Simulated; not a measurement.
# The complex V_N-Pt_Ga in GaN (F-43m) at charge −1, part 2 of 2

Wanted: the geometry of V_N-Pt_Ga at charge −1 in GaN (F-43m), and the states that it brings. We take a cell of 54 host atoms with 1 site emptied and Pt put on another atom's site.

Plane-wave PAW DFT, r2SCAN; relaxation and single points of a defect supercell at fixed charge in a uniform background.

So far: The starting structure; Geometry, r2SCAN.

### Step 2. Geometry, r2SCAN (continued)

Level of this step: plane-wave PAW DFT, r2SCAN; relaxation of all atoms of a defect supercell at fixed charge in a uniform background; PAW set soft_1.

The steps of the relaxation:

```
step  energy less that of the first step (eV)  largest force component (eV/Å)
   1                                   0.0000                          3.2585
   2                                  -2.2481                          2.3634
   3                                  -3.2901                          1.8625
   4                                  -3.8793                          0.9664
   5                                  -4.1142                          0.1808
   6                                  -4.1246                          0.0822
   7                                  -4.1256                          0.0856
   8                                  -4.1179                          0.1236
   9                                  -4.1202                          0.1567
  10                                  -4.1282                          0.0068
```

Relaxation steps 8, 9 were tried and not accepted.

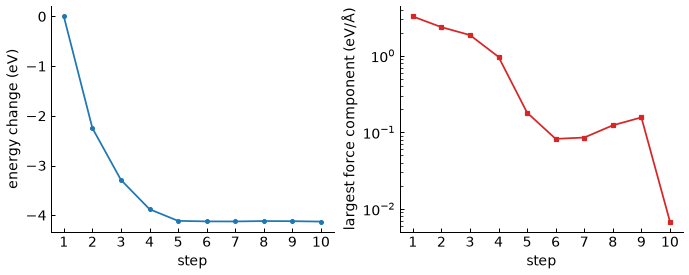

Energy and largest force along the relaxation.

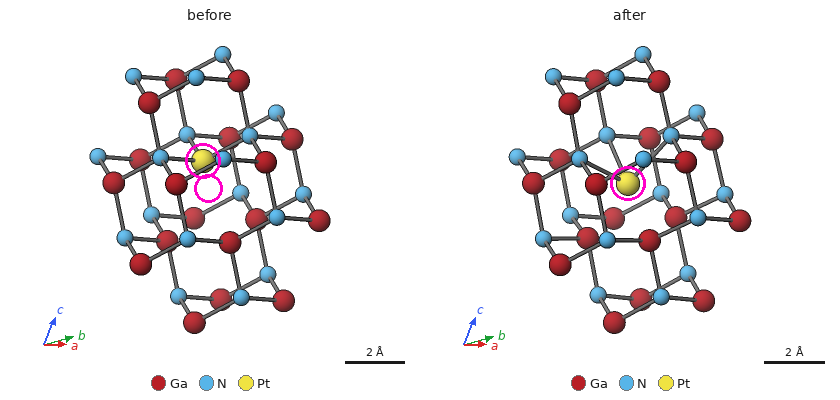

Before and after: the atoms that start within 5 Å of the centre. Pt28, which moves most, is ringed if it is among them. A ring with no atom in it marks the empty centre.

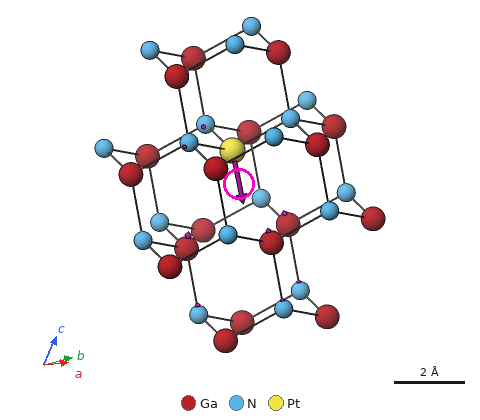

Displacements in the relaxation from the typed sites near the centre, exaggerated, the mean shift taken out; the longest in the cell stands for 0.79 Å. A ring marks the centre wherever it is empty.

The atoms that moved most (Å, from the sites as typed, ahead of the random displacement, the mean shift of all atoms taken out):

```
atom      dx      dy      dz  length
Pt28  -0.448  -0.447   0.465   0.786
Ga27   0.089   0.090  -0.041   0.133
Ga32   0.041   0.064  -0.064   0.100
Ga44   0.060   0.040  -0.062   0.095
 N26   0.049   0.050  -0.043   0.082
 N31   0.038   0.039  -0.036   0.065
 N43   0.036   0.037  -0.034   0.062
 N24  -0.048   0.011  -0.011   0.050
```

The largest force component ends at 0.0068 eV/Å, within the tolerance of 0.02 eV/Å. The energy fell by 4.13 eV, counted from the randomly displaced start.

Neighbours of the ideal centre at the end:

```
atom  distance (Å)
Pt28         0.187
Ga27         2.337
Ga32         2.377
Ga44         2.378
 N24         2.473
 N12         2.473
 N29         2.486
Ga46         3.315
Ga40         3.317
Ga34         3.319
Ga23         3.320
Ga17         3.322
Ga11         3.323
 N45         3.354
 N39         3.357
 N33         3.358
```

### Step 3. Single point on the relaxed structure

This run also reports how far each state near the gap is spread, and the spin density at the nuclei.

qm1_M1.point/input.yaml reads:

```yaml
crystal:
  checkpoint: "../qm1_M1.relax.run"
  host: checkpoint
total_charge: -1
basis:
  ecutwfc: 500
  xc_grid: 2
hamiltonian:
  xc: r2scan
  pseudopotentials: { kind: paw, paw: { folder: soft_1 } }
kpoints:
  mp_grid: { grid: [2, 2, 2], shift: [0.5, 0.5, 0.5] }
magnetization:
  spin_polarized: true
  initial_magnetization: 1
  spin_locking: { lock_magnetization: hard }
scf:
  occupations: { method: fixed }
  max_iter: 80
output:
  forces: true
  eigenvalues: true
  charged_corrections:
    epsilon: 6.0
    static_epsilon: 10.56
    defect_position: [0.375, 0.375, 0.541667]
  eigenstates: { localisation: true }
  populations: true
  efg: {}
checkpoint:
  read: "../qm1_M1.relax.run"
  write: "../qm1_M1.point.run"
  compress: false
  write_wavefunctions: false
  write_every: 100000
```

Started as:

```console
$ dft run input.yaml --threads 4 --pin off --max-ram 15073MiB --backend cpu --events-out ev --progress --plain --runs-dir out
```

Numbers of over 12 decimals in the logs are rounded to 6 here.

The program printed:

```text
[...]
crystal.checkpoint: the structure is that of <dir>, a `relax` run, at its step 10: its result, under r2scan at a charge of -1 e; 53 atoms read, 0 with a starting moment; crystal.structure_sha256 for this input is
Pt: output.efg is read without spin–orbit coupling, which moves field gradients at and beside such atoms by some per cent and up to a factor of two; PAW files take it under magnetization.noncollinear and magnetization.spin_orbit
[...]
Crystal: 53 atoms, lattice volume = 614.353 Å³
Basis set: ecut = 500 eV, 15593 PW (Γ), exchange–correlation on 144×144×144 points (8 copies of the dense FFT grid, shifted against one another)
Bands: 297, of which v1, the nominal top of the filled ones, is band 244 counted from 1 (243 counted from 0)
Symmetry: 1 space group operations
[...]
k-points: 4 of 8 (time reversal used)
[...]
Stability of the state it starts from, as read at its close in the collinear treatment: not read, because the mixer in use, unlike msr1, does not test its closes by its own steps (another_mixer); its run was given moments
Starting moments: Σ|m| = 1 μB on 53 of 53 sites; this step starts from the density that it was given
[...]
SCF iter   1: F=—  HF=-121109.445194 eV  |F-HF|=—  |Δ(HF+E_count)|=         —  Δρ=1.06e-6 (↑1.03e-6 ↓1.06e-6)  dr2=2.56e-8  dr2_τ=1.30e-10  dr2_m=1.07e-10  M=1.000 μB ∫|m|=1.178 μB  β_m=1.20  ethr=1.67e-11  ⟨swp⟩=3.0  Hψ=5874  notcnv=0
[...]
SCF iter   2: F=-121109.445194 eV  HF=-121109.445194 eV  |F-HF|=1.19e-8  |Δ(HF+E_count)|=   1.32e-8  Δρ=8.24e-7 (↑8.07e-7 ↓8.24e-7)  dr2=1.61e-8  dr2_τ=7.60e-11  dr2_m=1.90e-11  M=1.000 μB ∫|m|=1.178 μB  ethr=5.27e-12  ⟨swp⟩=2.0  Hψ=4356  notcnv=0
SCF 1 converged in 2 iterations: F = -121109.445194 eV  dr2 = 1.61e-8
[...]
this state was not tested for a lower state beside it, because the mixer in use, unlike msr1, does not test its closes by its own steps (another_mixer; see scf.mixing.algorithm and scf.lower_state_search)
SCF converged after 2 iterations
Magnetization: 1.0000 μB (244.0000 up, 243.0000 down)
Absolute magnetization: 1.1795 μB (∫|ρ↑−ρ↓|, with the PAW one-centre terms)
[...]
Per-site moments (μB) at R_I (Å): [(4.3848182970254525e-5, 0.802558), (-0.000101691, 0.801185), (0.000917448, 0.796875), [... 50 left out ...]
Free energy (F): -121109.445194 eV
[...]
Internal energy: -121109.445194 eV  (E = F + TS)
E sigma→0 (E₀):  -121109.445194 eV
Fermi energy:    10.164447 (↑ 9.929268, ↓ 10.164447) eV
[...]
--- Forces (eV/Å), atoms counted from 1 ---
  atom   1  Ga     0.00058338     0.00032275     0.00009801
  atom   2  N     -0.00141717     0.00141281     0.00070168
  [... 9 atoms left out ...]
  atom  12  N      0.00316802    -0.00152842    -0.00539561
  [... 11 atoms left out ...]
  atom  24  N      0.00269693    -0.00065992     0.00140215
  [... 2 atoms left out ...]
  atom  27  Ga     0.00113816    -0.00139135    -0.00009924
  atom  28  Pt    -0.00640576     0.00014258     0.00402657
  atom  29  N     -0.00310001     0.00023046     0.00101667
  [... 2 atoms left out ...]
  atom  32  Ga    -0.00261295    -0.00154860    -0.00132344
  [... 1 atom left out ...]
  atom  34  Ga     0.00122332    -0.00235531    -0.00144224
  [... 5 atoms left out ...]
  atom  40  Ga    -0.00306812     0.00047508     0.00191876
  [... 3 atoms left out ...]
  atom  44  Ga     0.00682083    -0.00223088    -0.00668757
  [... 1 atom left out ...]
  atom  46  Ga     0.00038711    -0.00000651     0.00066390
  [... 7 atoms left out ...]
  max |Σ_I F_I| component: 2.33e-3 eV/Å
--- PAW observables at the nuclei: V_zz in 10²¹ V/m², potentials from the cell's mean, atoms counted from 1 ---
  [... 22 lines on atoms farther from the defect left out ...]
  atom  12  N  V_zz =    +2.421960   η = 0.1845   by run symmetry: allowed
            electrostatic potential = -518.123400 V   contact ρ = 1413.333335 e/Å³   contact ρ_s (e/Å³): all electrons +0.468510, valence +0.684789
  [... 22 lines on atoms farther from the defect left out ...]
  atom  24  N  V_zz =    +2.264992   η = 0.2180   by run symmetry: allowed
[...]
atom  27  Ga V_zz =    +4.158816   η = 0.8351   by run symmetry: allowed
[...]
atom  28  Pt V_zz =   -15.425591   η = 0.7144   by run symmetry: allowed
[...]
atom  29  N  V_zz =    +1.218861   η = 0.7525   by run symmetry: allowed
[...]
atom  32  Ga V_zz =    +4.196455   η = 0.1851   by run symmetry: allowed
[...]
atom  34  Ga V_zz =    -3.362456   η = 0.0675   by run symmetry: allowed
[...]
atom  40  Ga V_zz =    -2.849112   η = 0.2770   by run symmetry: allowed
[...]
atom  44  Ga V_zz =    +4.264269   η = 0.1335   by run symmetry: allowed
[...]
atom  46  Ga V_zz =    -3.366287   η = 0.0868   by run symmetry: allowed
[...]
--- Charged-cell corrections in eV (Makov–Payne, q = -1.000 e, ε = 6.000 of the electrons, 10.560 with the ions) ---
[...]
E_corr1          = +0.407697  (monopole, q²α_M/2εL)
  F Makov-Payne    = n/a  (the rows are of the electrons' constant alone; dft place-levels tells what screens the charge)
[...]
--- Band table (eV; the first three rows and the last of 8) ---
[...]
[... further k-points left out ...]
--- Löwdin populations: 53 sites ---
  site symbol       q [e]    m [muB]
     0     Ga     12.1762     0.0001
     1      N      5.8159     0.0002
  [... 9 atoms left out ...]
    11      N      5.7922     0.2255
  [... 11 atoms left out ...]
    23      N      5.7966     0.2134
  [... 2 atoms left out ...]
    26     Ga     12.4745    -0.0061
    27     Pt     17.4195     0.1843
    28      N      5.8329     0.1023
  [... 2 atoms left out ...]
    31     Ga     12.4433     0.0311
  [... 1 atom left out ...]
    33     Ga     12.1935    -0.0034
  [... 5 atoms left out ...]
    39     Ga     12.1919    -0.0096
  [... 3 atoms left out ...]
    43     Ga     12.4403     0.0348
  [... 1 atom left out ...]
    45     Ga     12.1937    -0.0033
  [... 7 atoms left out ...]
  spilling = 0.001843 (of n_electrons = 487.000000)
```

It took 2 min on 4 threads of Arm Neoverse V2, shared host; peak memory 4.8 GiB.

From eigenstates.tsv, first k-point; energies on the run's zero. The participation number counts the atoms that a state is spread over, of 53; bands count from 0.

```
spin  band  energy (eV)  occupation  participation  largest share on  share
down   237        9.079        1.00           22.5              Pt28   0.12
down   238        9.087        1.00           13.0              Pt28   0.23
down   239        9.392        1.00           23.7              Pt28   0.14
down   240        9.466        1.00           29.9               N29   0.07
down   241        9.511        1.00           16.8              Pt28   0.19
down   242       10.061        1.00            7.5              Pt28   0.24
down   243       10.275        0.00            8.2              Pt28   0.21
down   244       12.625        0.00           51.3              Pt28   0.03
down   245       13.807        0.00           25.2              Pt28   0.12
down   246       14.124        0.00           28.2              Pt28   0.10
down   247       14.208        0.00           47.1              Ga48   0.04
  up   238        9.024        1.00           19.1              Pt28   0.16
  up   239        9.249        1.00           12.3              Pt28   0.24
  up   240        9.423        1.00           30.5               N29   0.07
  up   241        9.449        1.00           31.6              Pt28   0.07
  up   242        9.777        1.00            8.8              Pt28   0.22
  up   243        9.830        1.00            7.2              Pt28   0.26
  up   244       12.598        0.00           51.4              Pt28   0.03
  up   245       13.751        0.00           23.7              Pt28   0.13
  up   246       14.045        0.00           21.2              Pt28   0.13
  up   247       14.164        0.00           42.2              Ga32   0.04
  up   248       14.340        0.00           45.5              Pt28   0.05
```

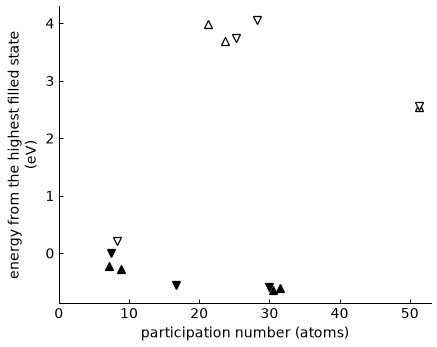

States next to the filling edge at the first k-point: energy against spread. Filled marks are occupied, open marks empty; triangles up and down are the spins.

Under r2SCAN at the first k-point of a 2×2×2 shifted mesh, the highest filled state is spin down, spread over 7 of 53 atoms, and the lowest empty one, 0.21 eV above it, is spin down, spread over 8 of 53 atoms.

Valence electrons by atom (Löwdin), nearest atoms first, with the excess over far atoms of the same element, which can also hold differences between inequivalent host sites (the log counts sites from 0):

```
atom  distance from the centre (Å)  electrons  excess
Pt28                          0.19     17.419       -
Ga27                          2.34     12.475   0.295
Ga32                          2.38     12.443   0.263
Ga44                          2.38     12.440   0.260
 N24                          2.47      5.797  -0.019
 N12                          2.47      5.792  -0.023
 N29                          2.49      5.833   0.017
Ga46                          3.31     12.194   0.014
```

The largest moments in the atoms' spheres: Pt28 0.17, N12 0.16, N24 0.15, N29 0.07, N39 0.03, N53 0.03 μB.

Contact couplings A = (2/3) μ0 ge μB gN μN ρs / (2S h), for each element's most abundant magnetic isotope:

```
atom  isotope  distance from the centre (Å)  contact spin density (e/Å³)  A (MHz)
Pt28    195Pt                          0.19                         1.16    167.2
Ga17     69Ga                          3.32                       -0.300    -47.8
Ga40     69Ga                          3.32                       -0.288    -45.9
Ga11     69Ga                          3.32                       -0.246    -39.2
Ga23     69Ga                          3.32                       -0.236    -37.5
 Ga7     69Ga                          3.97                       -0.223    -35.6
Ga19     69Ga                          3.97                       -0.215    -34.2
Ga27     69Ga                          2.34                       -0.183    -29.1
 Ga3     69Ga                          5.13                       -0.178    -28.3
 N12      14N                          2.47                        0.469     22.4
```

From the caveats of place-levels on the r2SCAN run of this state at a 2×2×2 shifted mesh, each cut to its opening words:

- charge −1 (1 μB): it parts from the run at its places by a charge that spreads by about 1.5 Å along one vector (1.3 Å or more is wide), by its potential at epsilon 6, taken for [...]
- charge −1 (1 μB): its displacements don't fall off away from the defect: farther atoms stand 0.022 Å off the host's places
- charge −1 (1 μB): flagged: stability check not made

### Step 4. What came out

| Item | Value |
| --- | --- |
| charge | −1 |
| total moment | 1.00 μB, locked in the input |
| energy gained in the first finished relaxation of this state as set up | 4.13 eV, from the randomly displaced start |
| largest displacement from the ideal sites | 0.79 Å |
| atoms nearest to the centre | Pt 0.19, Ga 2.34, Ga 2.38, Ga 2.38, N 2.47, N 2.47, N 2.49 Å |
| correction by place-levels, image charge and alignment (r2SCAN) | 0.10 eV |
| highest filled state at the first k-point | spin down, spread over 7 of 53 atoms |
| lowest empty state at the first k-point | 0.21 eV above it, spin down, spread over 8 of 53 atoms |
| largest moment in an atom's sphere | 0.17 μB on Pt28; 1 other comes within a tenth of that |
| largest contact hyperfine coupling | 167 MHz (195Pt, Pt28) |

**Reading.** At charge −1 the cell relaxes by 4.13 eV from its start (a figure that depends in part on that start) in its first finished relaxation; after the last one (r2SCAN) atoms stand up to 0.79 Å from the ideal sites; at the first k-point the highest filled state is spread over 7 of 53 atoms and the lowest empty one lies 0.21 eV above it. place-levels (r2SCAN) holds charge −1 at 1 μB, and puts (0/−1) at 0.81 eV above the valence top, with a gap of 2.17 eV. The energy fell by 4.128 eV from the randomly displaced start; against the sites as typed, Pt28 ends farthest off, by 0.79 Å, once the mean shift is taken out. Against a neutral run at the same places, place-levels reads the difference in charge as wide (1.49 Å where it is widest against the cell, wide from 1.35 Å); the carrier so read can be that of either run. What this leaves open: r2SCAN makes the gap too small and tends to spread out bound carriers; spin–orbit coupling, which can matter with heavy atoms, is left out.

[Logs are printed without paths, hosts, clocks, repeated set-up lines and the standing remarks that a program may print on its own settings, such as how far it seeks lower states.]

[Hosts, paths, dates, database ids (printed as entryN), source tags and the programs' standing remarks are cut or masked in the printed files.]

[A defect's name tells the site on which it was built; relaxed atoms can leave that site.]

[For some hosts the program warned that the k-mesh of the response run may be too coarse for force constants and the static dielectric constant; such warnings are not shown here.]
